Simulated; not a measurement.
# AlAu (Pm-3m): following an unstable mode, part 2 of 3

Wanted: the energy along a soft mode of AlAu (Pm-3m) and the structure at the end.

DFT PBEsol, scalar-relativistic, plane waves, PAW; PAW set soft_1.

So far, highest frequency on the path or at a solved wavevector (cm⁻¹): step 2 (response at finite wavevector) 283. Also lowest frequency on the path (cm⁻¹): step 2 -42.5.

### 5. Energy along the mode, all amplitudes (two of the runs are shown above)

An imaginary frequency means negative curvature, so the energy should fall and then rise again as anharmonic terms take over.

Numbers from this step:

* depth at the lowest point sampled: 4.599 meV/atom
* largest atomic shift at that point: 0.14 Å

Table of energy from the parent by largest atomic shift:

```
largest atomic shift (Å)  energy from the parent (meV/atom)
                   0.000                                  0
                   0.040                             -0.578
                   0.080                              -2.14
                   0.140                              -4.60
                   0.220                              -1.95
                   0.320                               25.4
```

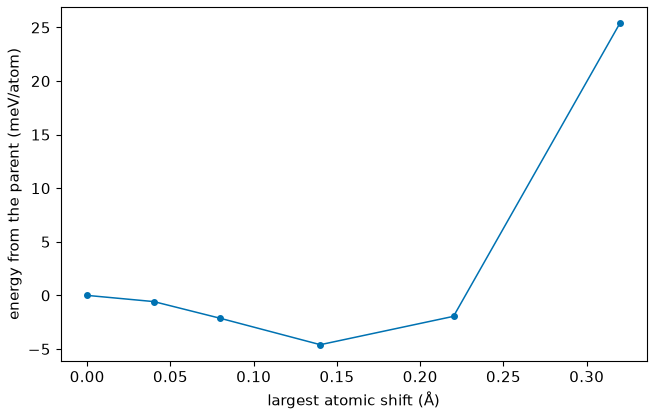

Energy from the parent, plotted against largest atomic shift.

Displacement at unit largest shift by atom:

```
atom  x (Å)   y (Å)   z (Å)   size
 Al1  0.000  -0.707  -0.707  1.000
 Al2  0.000   0.707   0.707  1.000
 Au3  0.000   0.694   0.694  0.981
 Au4  0.000  -0.694  -0.694  0.981
```

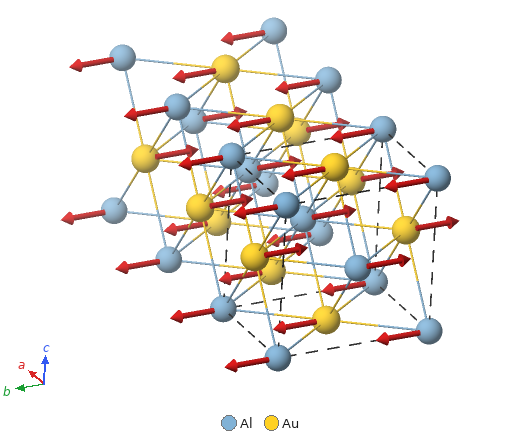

Displacement at unit largest shift as arrows, the longest 1.000 Å. 3×1×1 cells are drawn. Some periodic images of atoms are drawn too.

The lowest of the steps tried is at 0.14 Å, 4.60 meV/atom below the parent; the bottom of the well need not coincide with a step.

### 6. Relaxing from the distorted cell

Starting from the lowest point found, all atoms and the cell are let go, so that strain and other modes of the same symmetry can join in.

input.yaml reads:

```yaml
crystal:
  lattice:
    - [-3.1773803787, 0.0, 0.0]
    - [0.0, -3.1773803787, -3.1773803787]
    - [0.0, -3.1773803787, 3.1773803787]
  atoms:
    - { symbol: Al, position: [0.0, 0.031156153, 0.0] }
    - { symbol: Al, position: [0.0, 0.468843847, 0.5] }
    - { symbol: Au, position: [0.5, -0.0305718594, 0.5] }
    - { symbol: Au, position: [0.5, 0.5305718594, 0.0] }
kpoints:
  mp_grid: { grid: [14, 10, 10] }
hamiltonian:
  xc: pbesol
  pseudopotentials: { kind: paw, paw: { folder: soft_1 }, xc_functional: pbe }
scf:
  occupations: { method: methfessel_paxton, width: 0.2 }
output:
  forces: true
  stress: true
  eigenvalues: true
relax:
  adjacent_minimum: "off"
  f_tol: 0.002
  max_steps: 120
  cell: { stress_tol: 0.03 }
```

The run is started by

```bash
$ dft run input.yaml --threads 4 --pin off --max-ram 10240MiB --backend cpu --events-out ev --progress --plain --runs-dir out
```

Numbers of over 12 decimals in the logs are rounded to 6 here.

What it wrote:

```text
[...]
Crystal: 4 atoms, lattice volume = 64.156 Å³
Basis set: ecut = 420 eV, 1243 PW (Γ), exchange–correlation on 48×64×64 points (8 copies of the dense FFT grid, shifted against one another)
Bands: 27, of which v1, the nominal top of the filled ones, is band 22 counted from 1 (21 counted from 0)
Symmetry: 8 space group operations
[...]
k-points: 288 of 1400
[...]
SCF iter   1: F=—  HF=-27070.729099 eV  |F-HF|=—  |Δ(HF+E_count)|=         —  Δρ=1.13e-1  dr2=1.12e1  ethr=3.10e-3  ⟨swp⟩=4.7  Hψ=28811  notcnv=0
[...]
SCF iter   8: F=-27067.940509 eV  HF=-27067.940509 eV  |F-HF|=2.86e-9  |Δ(HF+E_count)|=   9.78e-9  S|Δr|=    0.00e0  Δρ=1.95e-6  dr2=4.57e-9  ethr=1.29e-10  ⟨swp⟩=2.0  Hψ=24272  notcnv=0
SCF 1 converged in 8 iterations: F = -27067.940509 eV  dr2 = 4.57e-9
[...]
relax step   1: F+E_penalty+E_count = -27067.94050899 eV  Δ(F+E_penalty+E_count) = +0.000e0 eV  max|allowed force component| = 6.057e-2 eV/Å  Δτ_max = 0.0000 Å  P = -0.189 GPa  Ω = 64.156 Å³  (8 SCF iters, dr2 threshold 1.00e-7 eV, accepted)
Crystal: 4 atoms, lattice volume = 63.880 Å³
Basis set: ecut = 420 eV, 1223 PW (Γ), exchange–correlation on 48×64×64 points (8 copies of the dense FFT grid, shifted against one another)
[...]
SCF iter   6: F=-27067.970905 eV  HF=-27067.970905 eV  |F-HF|=3.22e-8  |Δ(HF+E_count)|=   2.00e-7  S|Δr|=    0.00e0  Δρ=8.95e-6  dr2=5.69e-8  ethr=9.09e-10  ⟨swp⟩=5.2  Hψ=32906  notcnv=0
SCF 2 converged in 6 iterations: F = -27067.970905 eV  dr2 = 5.69e-8
relax step   2: F+E_penalty+E_count = -27067.97090465 eV  Δ(F+E_penalty+E_count) = -3.040e-2 eV  max|allowed force component| = 4.726e-2 eV/Å  Δτ_max = 0.0258 Å  P = +0.113 GPa  Ω = 63.880 Å³  energy of the carried Pulay correction = +6.873e-5 eV  (6 SCF iters, dr2 threshold 4.00e-7 eV, accepted)
Crystal: 4 atoms, lattice volume = 63.761 Å³
Basis set: ecut = 420 eV, 1227 PW (Γ), exchange–correlation on 48×64×64 points (8 copies of the dense FFT grid, shifted against one another)
[...]
SCF iter   6: F=-27068.006683 eV  HF=-27068.006683 eV  |F-HF|=1.12e-7  |Δ(HF+E_count)|=   6.91e-7  S|Δr|=    0.00e0  Δρ=1.73e-5  dr2=2.01e-7  ethr=9.09e-10  ⟨swp⟩=5.8  Hψ=34042  notcnv=0
SCF 3 converged in 6 iterations: F = -27068.006683 eV  dr2 = 2.01e-7
relax step   3: F+E_penalty+E_count = -27068.00668319 eV  Δ(F+E_penalty+E_count) = -3.578e-2 eV  max|allowed force component| = 4.450e-2 eV/Å  Δτ_max = 0.0354 Å  P = +0.071 GPa  Ω = 63.761 Å³  energy of the carried Pulay correction = +9.844e-5 eV  (6 SCF iters, dr2 threshold 4.00e-7 eV, accepted)
[... from here on, the SCF cycles and remarks between the steps are left out ...]
relax step   4: F+E_penalty+E_count = -27068.00922766 eV  Δ(F+E_penalty+E_count) = -2.544e-3 eV  max|allowed force component| = 2.997e-2 eV/Å  Δτ_max = 0.0459 Å  P = +0.256 GPa  Ω = 63.613 Å³  energy of the carried Pulay correction = +1.357e-4 eV  (6 SCF iters, dr2 threshold 4.00e-7 eV, accepted)
relax step   5: F+E_penalty+E_count = -27068.01108749 eV  Δ(F+E_penalty+E_count) = -1.860e-3 eV  max|allowed force component| = 1.399e-2 eV/Å  Δτ_max = 0.0202 Å  P = -0.341 GPa  Ω = 63.915 Å³  energy of the carried Pulay correction = +6.000e-5 eV  (6 SCF iters, dr2 threshold 4.00e-7 eV, accepted)
relax step   6: F+E_penalty+E_count = -27068.01135821 eV  Δ(F+E_penalty+E_count) = -2.707e-4 eV  max|allowed force component| = 1.276e-2 eV/Å  Δτ_max = 0.0041 Å  P = +0.398 GPa  Ω = 63.579 Å³  energy of the carried Pulay correction = +1.441e-4 eV  (4 SCF iters, dr2 threshold 4.00e-7 eV, accepted)
relax step   7: F+E_penalty+E_count = -27068.01176209 eV  Δ(F+E_penalty+E_count) = -4.039e-4 eV  max|allowed force component| = 3.648e-3 eV/Å  Δτ_max = 0.0042 Å  P = +0.102 GPa  Ω = 63.716 Å³  energy of the carried Pulay correction = +1.097e-4 eV  (4 SCF iters, dr2 threshold 4.00e-7 eV, accepted)
relax step   8: F+E_penalty+E_count = -27068.01210768 eV  Δ(F+E_penalty+E_count) = -3.456e-4 eV  max|allowed force component| = 1.996e-3 eV/Å  Δτ_max = 0.0033 Å  P = -0.051 GPa  Ω = 63.801 Å³  energy of the carried Pulay correction = +8.860e-5 eV  (5 SCF iters, dr2 threshold 1.83e-7 eV, accepted)
relax step   9: F+E_penalty+E_count = -27068.01257432 eV  Δ(F+E_penalty+E_count) = -4.666e-4 eV  max|allowed force component| = 1.988e-3 eV/Å  Δτ_max = 0.0035 Å  P = +0.089 GPa  Ω = 63.802 Å³  energy of the carried Pulay correction = +8.831e-5 eV  (5 SCF iters, dr2 threshold 8.84e-8 eV, accepted)
relax step  10: F+E_penalty+E_count = -27068.01259998 eV  Δ(F+E_penalty+E_count) = -2.566e-5 eV  max|allowed force component| = 3.419e-4 eV/Å  Δτ_max = 0.0010 Å  P = +0.003 GPa  Ω = 63.838 Å³  energy of the carried Pulay correction = +7.942e-5 eV  (4 SCF iters, dr2 threshold 5.27e-8 eV, accepted)
Basis set: ecut = 420 eV, 1241 PW (Γ), exchange–correlation on 40×64×64 points (8 copies of the dense FFT grid, shifted against one another)
[...]
SCF iter   6: F=-27068.012870 eV  HF=-27068.012870 eV  |F-HF|=2.18e-11  |Δ(HF+E_count)|=  1.09e-11  S|Δr|=    0.00e0  Δρ=9.63e-8  dr2=5.35e-12  ethr=1.00e-12  ⟨swp⟩=5.0  Hψ=31978  notcnv=0
SCF 11 converged in 6 iterations: F = -27068.012870 eV  dr2 = 5.35e-12
relax step  11: F+E_penalty+E_count = -27068.01287015 eV  Δ(F+E_penalty+E_count) = -2.702e-4 eV  max|allowed force component| = 3.989e-4 eV/Å  Δτ_max = 0.0000 Å  P = +0.005 GPa  Ω = 63.838 Å³  stress off target by 1.58e-2 GPa  SCF on the basis re-selected at this cell (its energy is not comparable with the rows above)  (6 SCF iters)
basis re-selected at this cell: Δ(F+E_penalty+E_count) = -2.702e-4 eV, ΔP = +0.002 GPa vs the last step (what re-selecting the basis moved, of the pressure what is left beyond the Pulay correction that the steps carried, after the strain that the cell walked since its last selection, with what the two solves' SCF thresholds leave and, on support functions, any second-order correction that the steps lacked; it is no measure of the basis error at this ecutwfc). The dense FFT grid was sized anew with the basis: this SCF ran on 20×32×32 points, the steps before it on 24×32×32, so part of this shift can come from that change (see relax.cell in the input reference). [rest of the remark cut]
SCF converged after 6 iterations
[...]
Free energy (F): -27068.012870 eV
[...]
Internal energy: -27068.013408 eV  (E = F + TS)
E sigma→0 (E₀):  -27068.013005 eV
Entropy (-TS):   0.000537 eV (0.134 meV/atom)
Fermi energy:    16.055839 eV
[...]
--- Forces (eV/Å), atoms counted from 1 ---
  atom   1  Al     0.00000000    -0.00039891    -0.00039891
  atom   2  Al    -0.00000000     0.00039891     0.00039891
  atom   3  Au     0.00000000     0.00027240     0.00027240
  atom   4  Au     0.00000000    -0.00027240    -0.00027240
  max |Σ_I F_I| component: 0.00e0 eV/Å
--- Stress (GPa, compression-positive) ---
       -0.009422       0.000000      -0.000000
        0.000000       0.012473      -0.003372
       -0.000000      -0.003372       0.012473
  P = ⅓ Tr σ = 0.0052 GPa (0.052 kbar)
--- Band table (eV; the first three rows and the last of 288) ---
  k-point 0: bands = [... 18 lower, 11.5597, 11.8992, 12.5614, 13.8278, 16.2004, 18.3815, 18.7254, 20.8879, ... 1 higher]
  k-point 1: bands = [... 18 lower, 11.5007, 11.5360, 12.6796, 14.2098, 16.4414, 18.1792, 18.3730, 20.9969, ... 1 higher]
  k-point 2: bands = [... 18 lower, 11.4037, 11.4564, 12.9986, 14.6443, 17.2547, 17.7163, 17.7433, 21.3156, ... 1 higher]
  k-point 287: bands = [... 18 lower, 12.7238, 12.7238, 12.8712, 12.8712, 15.3454, 15.3454, 16.9594, 16.9594, ... 1 higher]
--- Relaxed structure (10 steps of the walk, 10 accepted, 1 SCFs on fresh bases) ---
  F+E_penalty+E_count = -27068.01287015 eV   max|allowed force component| = 3.989e-4 eV/Å   (the final SCF, on the basis selected at the relaxed cell)
  cell:  # Å, volume = 63.8375 Å³
    - [-2.969096, 0, 0]
    - [0, -3.249280, -3.249280]
    - [0, -3.308525, 3.308525]
  atoms:
    - { symbol: Al, position: [0, 0.048599, 0.0] }
    - { symbol: Al, position: [0, 0.451401, 0.5] }
    - { symbol: Au, position: [0.5, -0.050090, 0.500000] }
    - { symbol: Au, position: [0.5, 0.550090, 0.0] }
```

Run time: 34 s. Hardware: 4 threads of Intel Xeon 6975P-C (Granite Rapids), shared host; peak memory 0.72 GiB.

Relaxation path:

```
step  energy less that of the first step (eV)  largest force component (eV/Å)  pressure (GPa)  volume (Å³)
   1                                   0.0000                          0.0606           -0.19        64.16
   2                                  -0.0304                          0.0473            0.11        63.88
   3                                  -0.0662                          0.0445            0.07        63.76
   4                                  -0.0687                          0.0300            0.26        63.61
   5                                  -0.0706                          0.0140           -0.34        63.92
   6                                  -0.0708                          0.0128            0.40        63.58
   7                                  -0.0713                          0.0036            0.10        63.72
   8                                  -0.0716                          0.0020           -0.05        63.80
   9                                  -0.0721                          0.0020            0.09        63.80
  10                                  -0.0721                          0.0003            0.00        63.84
 11*                                  -0.0724                          0.0004            0.01        63.84
```

Relaxation steps marked * repeat the geometry before them on a plane-wave basis chosen anew for their cell, so energy and pressure can jump there.

The run keeps the 8 symmetry operations that it works with, so distortions that break them were not tested.

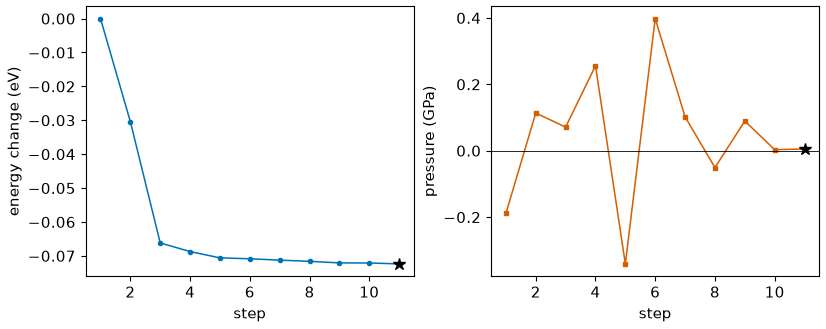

Energy and pressure along the relaxation. Stars mark steps on a basis chosen anew.

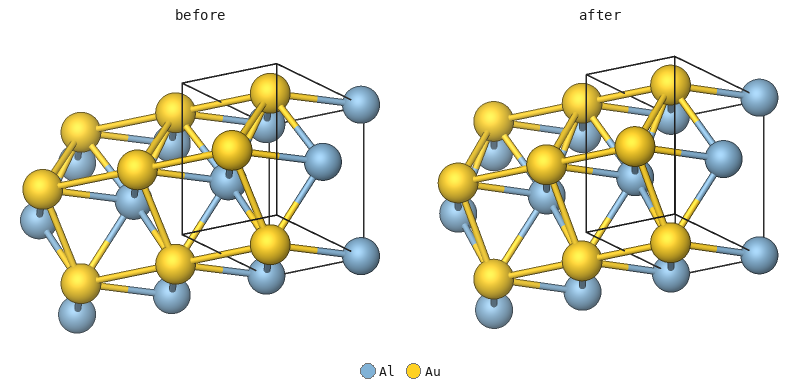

The structure before and after the relaxation, drawn at the same scale.

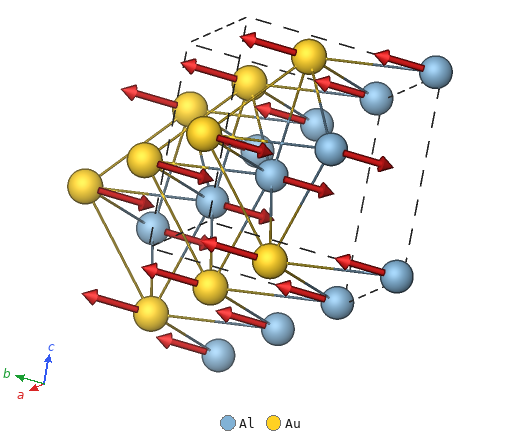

Displacements in the relaxation, exaggerated, measured against the changing cell; the longest in the cell stands for 0.09 Å. 3×1×1 cells are drawn. Some periodic images of atoms are drawn too.

```
     cell as run  before  after  change
           a (Å)   3.177  2.969  -6.6 %
           b (Å)   4.493  4.595  +2.3 %
           c (Å)   4.493  4.679  +4.1 %
volume (Å³/atom)   16.04  15.96  -0.5 %
```

The atoms that moved most (Å, as changes of fractional coordinates times the final cell):

```
atom     dx      dy      dz  length
 Au3  0.000   0.063   0.063   0.090
 Au4  0.000  -0.063  -0.063   0.090
 Al1  0.000  -0.057  -0.057   0.080
 Al2  0.000   0.057   0.057   0.080
```

This step gave:

```yaml
pressure: 0.005175 GPa
volume_per_atom: 15.96 Å³
```

The distorted start has space group Pmma; the relaxation ends in Pmma.

### 7. The new phase in its own primitive cell

The relaxed structure is symmetrised, reduced to its primitive cell and relaxed tightly, as its phonons need.

input.yaml, the sections that differ from step 6:

```yaml
crystal:
  lattice:
    - [4.6789611373, 0.0, 0.0]
    - [0.0, 2.9690964748, 0.0]
    - [0.0, 0.0, 4.5951761288]
  atoms:
    - { symbol: Al, position: [0.75, 0.0, 0.7985992052] }
    - { symbol: Al, position: [0.25, 0.0, 0.2014007948] }
    - { symbol: Au, position: [0.25, 0.5, 0.6999104315] }
    - { symbol: Au, position: [0.75, 0.5, 0.3000895685] }
kpoints:
  mp_grid: { grid: [10, 14, 10] }
relax:
  adjacent_minimum: "off"
  f_tol: 0.001
  max_steps: 60
  cell: { stress_tol: 0.01 }
# hamiltonian, scf, output: as in step 6
```

What it wrote:

```text
[...]
Crystal: 4 atoms, lattice volume = 63.838 Å³
Basis set: ecut = 420 eV, 1241 PW (Γ), exchange–correlation on 64×40×64 points (8 copies of the dense FFT grid, shifted against one another)
Bands: 27, of which v1, the nominal top of the filled ones, is band 22 counted from 1 (21 counted from 0)
Symmetry: 8 space group operations
[...]
k-points: 288 of 1400
[...]
--- Relaxed structure (2 steps of the walk, 2 accepted, 1 SCFs on fresh bases) ---
[...]
cell:  # Å, volume = 63.8410 Å³
    - [4.679528, 0.0, 0.0]
    - [0.0, 2.968630, 0.0]
    - [0.0, 0.0, 4.595595]
  atoms:
    - { symbol: Al, position: [0.750000, 0.0, 0.798665] }
    - { symbol: Al, position: [0.25, 0.0, 0.201335] }
    - { symbol: Au, position: [0.25, 0.500000, 0.699847] }
    - { symbol: Au, position: [0.750000, 0.500000, 0.300153] }
[key lines of the parts left out:]
SCF converged after 5 iterations
Free energy (F): -27068.012872 eV
Fermi energy:    16.055068 eV
P = ⅓ Tr σ = -0.0021 GPa (-0.021 kbar)
```

The job ended after 9.5 s (4 threads; peak memory 0.71 GiB).

Little changed from the start: no atom moved by 0.005 Å and no cell edge by 0.1 %.

This step gave:

- pressure: -0.002122 GPa

The largest force component left is 0.096 meV/Å and the pressure is -0.002 GPa, within the tolerances set. The cell now holds 15.96 Å³/atom.

(Continued in part 3 of 3.)

[Logs are printed without paths, hosts, clocks, repeated set-up lines and the standing remarks that a program may print on its own settings, such as how far it seeks lower states.]

[Hosts, paths, dates, database ids (printed as entryN), source tags and the programs' standing remarks are cut or masked in the printed files.]
